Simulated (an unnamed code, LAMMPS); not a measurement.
# Glassy 63B2O3-37K2O (mol %) (128 atoms): where an added charge goes

Aim: add and remove one electron in glassy 63B2O3-37K2O (mol %) (128 atoms), with atoms held and relaxed, and read trapping energy and localisation.

Main program and level: unnamed code; Kohn-Sham DFT, PBE, PAW (set soft_2), plane waves.

### Step 1. Starting point

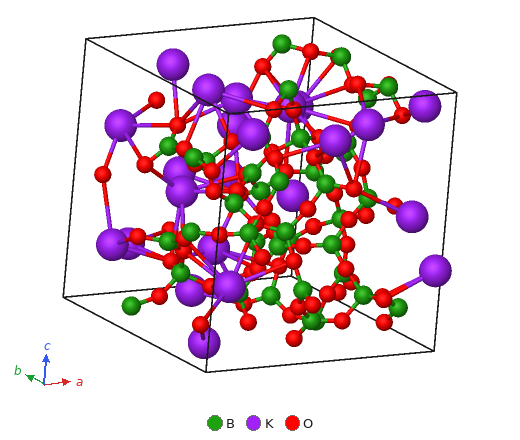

The cell as given, slightly off an axis (boron green, potassium purple, oxygen red). Bonds to atoms that aren't drawn are left out. Some periodic images of atoms are drawn too.

The cell holds 128 atoms: 38 B, 22 K and 68 O. Cell: a = 12.325 Å, b = 12.325 Å, c = 12.325 Å, α = 90.0°, β = 90.0°, γ = 90.0°. 128 atoms (38 B, 22 K, 68 O) placed at random at 2.23 g/cm³, melted at 3000 K for 20 ps at fixed volume with the Buckingham and Coulomb pair potential of Guillot and Sator (Geochim. Cosmochim. Acta 71, 1249 (2007)) with the boron terms of Wang et al. (J. Non-Cryst. Solids 498, 294 (2018)). Quenched from 3000 K to 300 K at 50 K/ps and fixed volume, held 10 ps at zero pressure.

Limits known from the start: The quench rate of 50 K/ps is orders of magnitude faster than experiment, which tends to freeze in extra defects. The network of bonds at the start is that of the classical potential that made the cell, and needn't be the one that DFT or experiment would give. Sampling is at Γ alone, for a cell whose shortest periodic width is 12 Å.

### Step 2. Single point at the start

The forces at the start show how far the geometry lies from a minimum of this functional.

input.yaml

```yaml
crystal:
  lattice:
    - [12.32522, 0.0, 0.0]
    - [0.0, 12.32522, 0.0]
    - [0.0, 0.0, 12.32522]
  atoms:
    - { symbol: B, position: [0.20191, 0.09935, 0.49291] }
    - { symbol: B, position: [0.21931, 0.55969, 0.20342] }
    - { symbol: B, position: [0.84343, 0.29467, 0.51827] }
    - { symbol: B, position: [0.58451, 0.39046, 0.74383] }
    - { symbol: B, position: [0.9468, 0.51455, 0.83201] }
    - { symbol: B, position: [0.43978, 0.21496, 0.44546] }
    - { symbol: B, position: [0.91956, 0.33804, 0.92989] }
    - { symbol: B, position: [0.49301, 0.35917, 0.94858] }
    - { symbol: B, position: [0.88429, 0.52496, 0.36879] }
    - { symbol: B, position: [0.69271, 0.27967, 0.35667] }
    - { symbol: B, position: [0.75568, 0.13513, 0.19745] }
    - { symbol: B, position: [0.9939, 0.70887, 0.56352] }
    - { symbol: B, position: [0.57393, 0.46018, 0.30774] }
    - { symbol: B, position: [0.5845, 0.20861, 0.09203] }
    - { symbol: B, position: [0.5867, 0.19595, 0.62346] }
    - { symbol: B, position: [0.16952, 0.37981, 0.69101] }
    - { symbol: B, position: [0.33876, 0.27986, 0.80033] }
    - { symbol: B, position: [0.77593, 0.69704, 0.24467] }
    - { symbol: B, position: [0.80034, 0.60303, 0.53544] }
    - { symbol: B, position: [0.94324, 0.70748, 0.93784] }
    - { symbol: B, position: [0.5893, 0.63174, 0.46932] }
    - { symbol: B, position: [0.14765, 0.6062, 0.68624] }
    - { symbol: B, position: [0.01487, 0.56107, 0.09257] }
    - { symbol: B, position: [0.76608, 0.90355, 0.18093] }
    - { symbol: B, position: [0.42784, 0.4732, 0.13434] }
    - { symbol: B, position: [0.46728, 0.10772, 0.2482] }
    - { symbol: B, position: [0.6663, 0.61962, 0.06176] }
    - { symbol: B, position: [0.74284, 0.421, 0.01595] }
    - { symbol: B, position: [0.95757, 0.20108, 0.11331] }
    - { symbol: B, position: [0.30191, 0.36876, 0.52235] }
    - { symbol: B, position: [0.80412, 0.40875, 0.70346] }
    - { symbol: B, position: [0.0608, 0.27353, 0.45826] }
    [... 90 atom lines left out ...]
    - { symbol: O, position: [0.51846, 0.19982, 0.53084] }
    - { symbol: O, position: [0.94672, 0.62372, 0.85361] }
    - { symbol: O, position: [0.83595, 0.51056, 0.47604] }
    - { symbol: O, position: [0.88555, 0.66863, 0.57226] }
    - { symbol: O, position: [0.88761, 0.47385, 0.74252] }
    - { symbol: O, position: [0.93825, 0.2581, 0.84189] }
kpoints:
  mp_grid: { grid: [1, 1, 1] }
hamiltonian:
  xc: pbe
scf:
  occupations: { method: gaussian, width: 0.025 }
output:
  forces: true
```

The run is started by

```console
> dft run input.yaml --threads 4 --pin off --max-ram 8192MiB --backend cpu --events-out ev --progress --plain --runs-dir out
```

Numbers of over 12 decimals in the logs are rounded to 6 here.

The program printed:

```text
[...]
Pseudopotentials: kind: paw
Pseudopotential: B, paw, valence charge 3, recommended cutoff 420 eV (normal), B.paw
Pseudopotential: K, paw, valence charge 9, recommended cutoff 420 eV (normal), K.paw
Pseudopotential: O, paw, valence charge 6, recommended cutoff 420 eV (normal), O.paw
[...]
Crystal: 128 atoms, lattice volume = 1872.337 Å³
Basis set: ecut = 420 eV, 36449 PW (Γ), exchange–correlation on 180×180×180 points (8 copies of the dense FFT grid, shifted against one another)
Bands: 488, of which v1, the nominal top of the filled ones, is band 360 counted from 1 (359 counted from 0)
Symmetry: 1 space group operations
Space group: P1 (ITA 1), of the structure as read, at distance tolerance 1.2e-4 Å
k-points: 1
[...]
Initial density: superposition of atomic densities (neutral atoms: chi_scale 0, normalization atom), corrected by the library's trained network
Initial wavefunctions: pseudopotential atomic-orbital guess
[...]
SCF iter   1: F=—  HF=-78429.726663 eV  |F-HF|=—  |Δ(HF+E_count)|=         —  Δρ=4.02e-3  dr2=1.31e0  ethr=1.77e-3  ⟨swp⟩=7.0  Hψ=2218  notcnv=0  defer=114
preconditioner: auto → Resta (q_TF=auto, 2.327 Å⁻¹)  ε∞=3.3  [insulator: Δε(μ)=0.980 eV  Ē_g=14.779 eV  σ=0.025 eV  W_gap=1.00  n_scr=388 (ndim 8)  ℏωp=22.3 eV  f_vac=0.147  D(μ)=0.00/eV (n_scr^D=0)  ε∞_Penn≈3.3]
SCF iter   2: F=—  HF=-78429.491234 eV  |F-HF|=—  |Δ(HF+E_count)|=   2.35e-1  Δρ=2.36e-3  dr2=4.03e-1  ethr=1.83e-4  ⟨swp⟩=2.0  Hψ=595  notcnv=0  defer=122
SCF iter   3: F=—  HF=-78429.410764 eV  |F-HF|=—  |Δ(HF+E_count)|=   8.05e-2  Δρ=2.24e-3  dr2=1.20e-1  ethr=5.60e-5  ⟨swp⟩=4.0  Hψ=670  notcnv=0  defer=51
automatic band count: iteration 3 solves 417 bands in place of 488: the levels show a gap, and the empty bands left out lie too high to hold charge; the band table lists the bands solved (type scf.n_extra_bands for more)
SCF iter   4: F=—  HF=-78429.388252 eV  |F-HF|=—  |Δ(HF+E_count)|=   2.25e-2  Δρ=7.99e-4  dr2=1.53e-2  ethr=1.67e-5  ⟨swp⟩=3.0  Hψ=670  notcnv=0  defer=51
SCF iter   5: F=—  HF=-78429.389196 eV  |F-HF|=—  |Δ(HF+E_count)|=   9.43e-4  Δρ=6.84e-4  dr2=9.68e-3  ethr=2.12e-6  ⟨swp⟩=3.0  Hψ=795  notcnv=0  defer=51
[...]
SCF iter  12: F=—  HF=-78429.394021 eV  |F-HF|=—  |Δ(HF+E_count)|=   8.83e-7  Δρ=5.56e-6  dr2=4.86e-7  ethr=1.15e-10  ⟨swp⟩=3.0  Hψ=733  notcnv=0  defer=51
SCF iter  13: F=-78429.394021 eV  HF=-78429.394021 eV  |F-HF|=2.27e-8  |Δ(HF+E_count)|=   4.65e-8  Δρ=8.94e-7  dr2=2.02e-8  ethr=1.39e-11  ⟨swp⟩=3.0  Hψ=1478  notcnv=0
SCF 1 converged in 13 iterations: F = -78429.394021 eV  dr2 = 2.02e-8
[...]
SCF converged after 13 iterations
Free energy (F): -78429.394021 eV
Harris-Foulkes:  -78429.394021 eV  (|F-HF|=2.27e-8)
Internal energy: -78429.394021 eV  (E = F + TS)
E sigma→0 (E₀):  -78429.394021 eV
Fermi energy:    4.079260 eV
--- Per-component energies (eV) ---
[...]
Σ components = -78429.394021   (vs F -78429.394021, Δ=0.00e0)
--- Forces (eV/Å), atoms counted from 1 ---
  atom   1  B     -0.63547494    -1.57120673    -1.59437360
  atom   2  B     -0.36709778     1.11761418     0.07864915
  atom   3  B     -0.98321727     1.84242579     1.08163898
  atom   4  B     -0.83221445    -0.52531530    -0.60806709
[...]
atom 128  O     -1.48959746    -0.97290590     0.73513222
  max |Σ_I F_I| component: 5.65e-5 eV/Å
```

Run time: 24 s. Hardware: 4 threads of Intel Xeon Platinum 8375C at 2.90GHz (Ice Lake), shared host; peak memory 2.9 GiB.

The r.m.s. force at the start is 1.00 eV/Å.

### Step 3. Relaxation

With the cell held, the atoms are moved downhill towards a nearby minimum.

input.yaml

```yaml
crystal:
  lattice:
    - [12.32522, 0.0, 0.0]
    - [0.0, 12.32522, 0.0]
    - [0.0, 0.0, 12.32522]
  atoms:
    [... the 128 atom lines of step 2 ...]
kpoints:
  mp_grid: { grid: [1, 1, 1] }
hamiltonian:
  xc: pbe
scf:
  occupations: { method: gaussian, width: 0.025 }
output:
  forces: true
relax:
  f_tol: 0.05
  max_steps: 120
```

The program printed:

```text
[...]
Crystal: 128 atoms, lattice volume = 1872.337 Å³
Basis set: ecut = 420 eV, 36449 PW (Γ), exchange–correlation on 180×180×180 points (8 copies of the dense FFT grid, shifted against one another)
Bands: 488, of which v1, the nominal top of the filled ones, is band 360 counted from 1 (359 counted from 0)
Symmetry: 1 space group operations
[...]
k-points: 1
[...]
SCF iter   1: F=—  HF=-78429.726660 eV  |F-HF|=—  |Δ(HF+E_count)|=         —  Δρ=4.02e-3  dr2=1.31e0  ethr=1.77e-3  ⟨swp⟩=7.0  Hψ=2218  notcnv=0  defer=114
[...]
SCF iter   8: F=—  HF=-78429.393971 eV  |F-HF|=—  |Δ(HF+E_count)|=   1.51e-4  Δρ=4.41e-5  dr2=5.27e-5  ethr=3.63e-8  ⟨swp⟩=2.0  Hψ=664  notcnv=0  defer=122
SCF iter   9: F=-78429.394012 eV  HF=-78429.394008 eV  |F-HF|=3.83e-6  |Δ(HF+E_count)|=   3.66e-5  Δρ=2.56e-5  dr2=1.52e-5  ethr=7.32e-9  ⟨swp⟩=5.0  Hψ=1179  notcnv=0
SCF 1 converged in 9 iterations: F = -78429.394012 eV  dr2 = 1.52e-5
[...]
relax step   1: F+E_penalty+E_count = -78429.39401152 eV  Δ(F+E_penalty+E_count) = +0.000e0 eV  max|allowed force component| = 3.131e0 eV/Å  Δτ_max = 0.0000 Å  (9 SCF iters, dr2 threshold 6.25e-5 eV, accepted)
[...]
relax step   2: F+E_penalty+E_count = -78436.25648264 eV  Δ(F+E_penalty+E_count) = -6.862e0 eV  max|allowed force component| = 1.919e0 eV/Å  Δτ_max = 0.1949 Å  (8 SCF iters, dr2 threshold 1.00e-4 eV, accepted)
[...]
relax step   3: F+E_penalty+E_count = -78440.72441367 eV  Δ(F+E_penalty+E_count) = -4.468e0 eV  max|allowed force component| = 1.100e0 eV/Å  Δτ_max = 0.1950 Å  (8 SCF iters, dr2 threshold 1.00e-4 eV, accepted)
relax step   4: F+E_penalty+E_count = -78443.29131776 eV  Δ(F+E_penalty+E_count) = -2.567e0 eV  max|allowed force component| = 1.028e0 eV/Å  Δτ_max = 0.1950 Å  (7 SCF iters, dr2 threshold 1.00e-4 eV, accepted)
relax step   5: F+E_penalty+E_count = -78444.90034017 eV  Δ(F+E_penalty+E_count) = -1.609e0 eV  max|allowed force component| = 9.000e-1 eV/Å  Δτ_max = 0.1905 Å  (7 SCF iters, dr2 threshold 1.00e-4 eV, accepted)
relax step   6: F+E_penalty+E_count = -78445.92118468 eV  Δ(F+E_penalty+E_count) = -1.021e0 eV  max|allowed force component| = 7.354e-1 eV/Å  Δτ_max = 0.1908 Å  (7 SCF iters, dr2 threshold 1.00e-4 eV, accepted)
relax step   7: F+E_penalty+E_count = -78446.76267989 eV  Δ(F+E_penalty+E_count) = -8.415e-1 eV  max|allowed force component| = 5.701e-1 eV/Å  Δτ_max = 0.2000 Å  (7 SCF iters, dr2 threshold 1.00e-4 eV, accepted)
relax step   8: F+E_penalty+E_count = -78447.42721842 eV  Δ(F+E_penalty+E_count) = -6.645e-1 eV  max|allowed force component| = 3.354e-1 eV/Å  Δτ_max = 0.1949 Å  (7 SCF iters, dr2 threshold 1.00e-4 eV, accepted)
relax step   9: F+E_penalty+E_count = -78447.88890321 eV  Δ(F+E_penalty+E_count) = -4.617e-1 eV  max|allowed force component| = 7.021e-1 eV/Å  Δτ_max = 0.1923 Å  (7 SCF iters, dr2 threshold 3.89e-5 eV, accepted)
relax step  10: F+E_penalty+E_count = -78448.29752972 eV  Δ(F+E_penalty+E_count) = -4.086e-1 eV  max|allowed force component| = 3.645e-1 eV/Å  Δτ_max = 0.2000 Å  (7 SCF iters, dr2 threshold 1.00e-4 eV, accepted)
relax step  11: F+E_penalty+E_count = -78448.59287929 eV  Δ(F+E_penalty+E_count) = -2.953e-1 eV  max|allowed force component| = 2.663e-1 eV/Å  Δτ_max = 0.1934 Å  (7 SCF iters, dr2 threshold 3.58e-5 eV, accepted)
relax step  12: F+E_penalty+E_count = -78448.80529791 eV  Δ(F+E_penalty+E_count) = -2.124e-1 eV  max|allowed force component| = 2.514e-1 eV/Å  Δτ_max = 0.2000 Å  (7 SCF iters, dr2 threshold 1.91e-5 eV, accepted)
relax step  13: F+E_penalty+E_count = -78448.98284062 eV  Δ(F+E_penalty+E_count) = -1.775e-1 eV  max|allowed force component| = 1.745e-1 eV/Å  Δτ_max = 0.1951 Å  (7 SCF iters, dr2 threshold 3.37e-5 eV, accepted)
relax step  14: F+E_penalty+E_count = -78449.12551215 eV  Δ(F+E_penalty+E_count) = -1.427e-1 eV  max|allowed force component| = 3.642e-1 eV/Å  Δτ_max = 0.1955 Å  (7 SCF iters, dr2 threshold 1.47e-5 eV, accepted)
relax step  15: F+E_penalty+E_count = -78449.18410485 eV  Δ(F+E_penalty+E_count) = -5.859e-2 eV  max|allowed force component| = 7.992e-1 eV/Å  Δτ_max = 0.1972 Å  (7 SCF iters, dr2 threshold 6.39e-5 eV, accepted)
relax step  16: F+E_penalty+E_count = -78449.35195621 eV  Δ(F+E_penalty+E_count) = -1.679e-1 eV  max|allowed force component| = 2.760e-1 eV/Å  Δτ_max = 0.2000 Å  (7 SCF iters, dr2 threshold 1.00e-4 eV, accepted)
relax step  17: F+E_penalty+E_count = -78449.43821966 eV  Δ(F+E_penalty+E_count) = -8.626e-2 eV  max|allowed force component| = 3.434e-1 eV/Å  Δτ_max = 0.1615 Å  (7 SCF iters, dr2 threshold 9.09e-6 eV, accepted)
relax step  18: F+E_penalty+E_count = -78449.55399579 eV  Δ(F+E_penalty+E_count) = -1.158e-1 eV  max|allowed force component| = 2.565e-1 eV/Å  Δτ_max = 0.2000 Å  (7 SCF iters, dr2 threshold 1.41e-5 eV, accepted)
relax step  19: F+E_penalty+E_count = -78449.65365260 eV  Δ(F+E_penalty+E_count) = -9.966e-2 eV  max|allowed force component| = 3.166e-1 eV/Å  Δτ_max = 0.1944 Å  (7 SCF iters, dr2 threshold 3.67e-5 eV, accepted)
relax step  20: F+E_penalty+E_count = -78449.74699278 eV  Δ(F+E_penalty+E_count) = -9.334e-2 eV  max|allowed force component| = 3.391e-1 eV/Å  Δτ_max = 0.1450 Å  (7 SCF iters, dr2 threshold 5.59e-5 eV, accepted)
relax step  21: F+E_penalty+E_count = -78449.89958357 eV  Δ(F+E_penalty+E_count) = -1.526e-1 eV  max|allowed force component| = 4.530e-1 eV/Å  Δτ_max = 0.1948 Å  (7 SCF iters, dr2 threshold 1.00e-4 eV, accepted)
relax step  22: F+E_penalty+E_count = -78450.05138734 eV  Δ(F+E_penalty+E_count) = -1.518e-1 eV  max|allowed force component| = 6.835e-1 eV/Å  Δτ_max = 0.1999 Å  (7 SCF iters, dr2 threshold 1.00e-4 eV, accepted)
relax step  23: F+E_penalty+E_count = -78450.24982348 eV  Δ(F+E_penalty+E_count) = -1.984e-1 eV  max|allowed force component| = 5.480e-1 eV/Å  Δτ_max = 0.1971 Å  (7 SCF iters, dr2 threshold 1.00e-4 eV, accepted)
relax step  24: F+E_penalty+E_count = -78450.45959249 eV  Δ(F+E_penalty+E_count) = -2.098e-1 eV  max|allowed force component| = 6.728e-1 eV/Å  Δτ_max = 0.1917 Å  (6 SCF iters, dr2 threshold 1.00e-4 eV, accepted)
[...]
relax step  33: F+E_penalty+E_count = -78451.96859010 eV  Δ(F+E_penalty+E_count) = -4.655e-2 eV  max|allowed force component| = 1.865e-1 eV/Å  Δτ_max = 0.1082 Å  (7 SCF iters, dr2 threshold 8.65e-6 eV, accepted)
relax step  34: F+E_penalty+E_count = -78452.02302838 eV  Δ(F+E_penalty+E_count) = -5.444e-2 eV  max|allowed force component| = 3.450e-1 eV/Å  Δτ_max = 0.1921 Å  (7 SCF iters, dr2 threshold 3.42e-5 eV, accepted)
relax step  35: F+E_penalty+E_count = -78452.08645464 eV  Δ(F+E_penalty+E_count) = -6.343e-2 eV  max|allowed force component| = 4.944e-1 eV/Å  Δτ_max = 0.1955 Å  (7 SCF iters, dr2 threshold 1.00e-4 eV, accepted)
relax step  36: F+E_penalty+E_count = -78452.16475150 eV  Δ(F+E_penalty+E_count) = -7.830e-2 eV  max|allowed force component| = 4.319e-1 eV/Å  Δτ_max = 0.1950 Å  (7 SCF iters, dr2 threshold 1.00e-4 eV, accepted)
relax step  37: F+E_penalty+E_count = -78452.22424435 eV  Δ(F+E_penalty+E_count) = -5.949e-2 eV  max|allowed force component| = 3.488e-1 eV/Å  Δτ_max = 0.2000 Å  (7 SCF iters, dr2 threshold 1.00e-4 eV, accepted)
relax step  38: F+E_penalty+E_count = -78452.33071991 eV  Δ(F+E_penalty+E_count) = -1.065e-1 eV  max|allowed force component| = 1.608e-1 eV/Å  Δτ_max = 0.1140 Å  (6 SCF iters, dr2 threshold 7.93e-5 eV, accepted)
relax step  39: F+E_penalty+E_count = -78452.23599021 eV  Δ(F+E_penalty+E_count) = +9.473e-2 eV  max|allowed force component| = 3.875e-1 eV/Å  Δτ_max = 0.2000 Å  (8 SCF iters, dr2 threshold 5.50e-6 eV, rejected (line search))
relax step  40: F+E_penalty+E_count = -78452.36686483 eV  Δ(F+E_penalty+E_count) = -3.614e-2 eV  max|allowed force component| = 1.400e-1 eV/Å  Δτ_max = 0.0715 Å  (10 SCF iters, accepted)
relax step  41: F+E_penalty+E_count = -78452.37238096 eV  Δ(F+E_penalty+E_count) = -5.516e-3 eV  max|allowed force component| = 1.216e-1 eV/Å  Δτ_max = 0.1000 Å  (7 SCF iters, dr2 threshold 4.17e-6 eV, accepted)
relax step  42: F+E_penalty+E_count = -78452.38202798 eV  Δ(F+E_penalty+E_count) = -9.647e-3 eV  max|allowed force component| = 6.831e-2 eV/Å  Δτ_max = 0.0524 Å  (5 SCF iters, dr2 threshold 1.11e-5 eV, accepted)
relax step  43: F+E_penalty+E_count = -78452.31712511 eV  Δ(F+E_penalty+E_count) = +6.490e-2 eV  max|allowed force component| = 2.342e-1 eV/Å  Δτ_max = 0.2000 Å  (10 SCF iters, rejected (line search))
[...]
relax step  44: F+E_penalty+E_count = -78452.38807315 eV  Δ(F+E_penalty+E_count) = -6.045e-3 eV  max|allowed force component| = 4.344e-2 eV/Å  Δτ_max = 0.0464 Å  (10 SCF iters, accepted)
SCF converged after 10 iterations
Free energy (F): -78452.388073 eV
[...]
Internal energy: -78452.388073 eV  (E = F + TS)
E sigma→0 (E₀):  -78452.388073 eV
Fermi energy:    4.473408 eV
[...]
Σ components = -78452.388073   (vs F -78452.388073, Δ=0.00e0)
--- Forces (eV/Å), atoms counted from 1 ---
  atom   1  B     -0.02759996    -0.01183268     0.02348479
  atom   2  B     -0.01168869     0.00293166     0.00054071
  atom   3  B      0.00697125    -0.00245703    -0.00381099
  atom   4  B     -0.00169782    -0.01688662     0.01500908
[...]
atom 128  O     -0.00192505    -0.00389177    -0.01028033
  max |Σ_I F_I| component: 2.30e-5 eV/Å
--- Relaxed structure (44 steps of the walk, 42 accepted, 0 SCFs on fresh bases) ---
  F+E_penalty+E_count = -78452.38807315 eV   max|allowed force component| = 4.344e-2 eV/Å
  atoms:
    - { symbol: B, position: [0.168503, 0.124714, 0.477144] }
    - { symbol: B, position: [0.178751, 0.642986, 0.231766] }
    - { symbol: B, position: [0.857148, 0.401934, 0.477203] }
    - { symbol: B, position: [0.592809, 0.321670, 0.746452] }
[...]
- { symbol: O, position: [0.906870, 0.316437, 0.813803] }
```

Elapsed: 11 min, on 4 threads; peak memory 2.9 GiB; 40 min of CPU time.

The relaxation converged after 44 steps, 23.0 eV below its start, with a largest force component of 0.043 eV/Å.

[end of part 1 of 4]

[Logs are printed without paths, hosts, clocks, repeated set-up lines and the standing remarks that a program may print on its own settings, such as how far it seeks lower states.]

[Hosts, paths, dates, database ids (printed as entryN), source tags and the programs' standing remarks are cut or masked in the printed files.]
